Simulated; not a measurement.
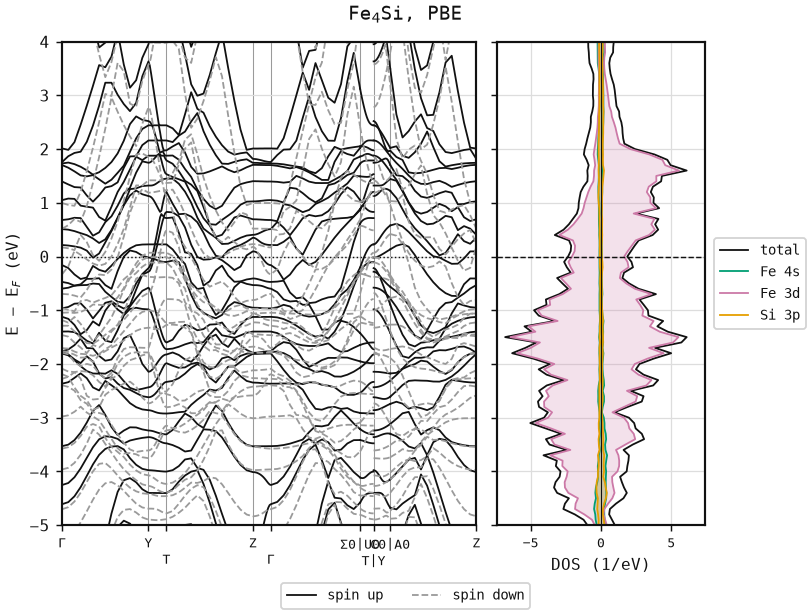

Band structure and density of states. Energies are counted from the Fermi level. The partial curves are projected on Löwdin-orthogonalised atomic shells. Spin-down states are drawn negative.

System: Fe$_{4}$Si, space group Fmm2 (No. 42), 5 atoms in the cell.

Space group Fmm2 (No. 42). a = 3.230 Å, b = 3.843 Å, c = 18.407 Å, α = 90.00°, β = 90.00°, γ = 90.00°
| atom | site | symmetry | x | y | z |
| --- | --- | --- | --- | --- | --- |
| Fe | 4a | mm2 | 0.0000 | 0.0000 | 0.5953 |
| Fe | 4a | mm2 | 0.5000 | 0.0000 | 0.6964 |
| Fe | 4a | mm2 | 0.0000 | 0.0000 | 0.8009 |
| Fe | 4a | mm2 | 0.5000 | 0.0000 | 0.9063 |
| Si | 4a | mm2 | 0.5000 | 0.0000 | 0.5011 |

Method: DFT PBE, scalar-relativistic, plane waves, PAW, spin-polarised, 16×16×16 k mesh, 420 eV cutoff, Gaussian smearing of 0.1 eV.

Q: Does this material conduct, going by its bands?

A: A metal: bands cross the Fermi level along this path.

Q: Where is the centre of the Fe 3d band?

A: Over the range shown, the centre of the Fe 3d weight lies 1.2 eV below the Fermi level, and about 70 % of the shell is filled.

Q: How spin-polarised are the states at the Fermi level?

A: At the Fermi level spin up gives about 2.2 and spin down about 2.3 states per eV, a polarisation (up − down)/(up + down) of about 0.0.

Q: Is the cell magnetic? Give the net moment.

A: The two spin channels differ: the cell has a net moment of 5.2 μB, with spin down in the majority.

A lower state was found for this cell.

Cost: the run behind this (5 atoms in its input, 3 SCF iterations) took 7.1 min of wall time on 4 threads of Intel Xeon at 2.5 GHz (Skylake/Cascade Lake), with a peak memory of 2.6 GiB. Launch command: `dft run input.yaml --threads 4 --pin off --max-ram 8192MiB --backend cpu --events-out ev --progress --plain --runs-dir out`. The host was shared with other jobs. The program was a development build.
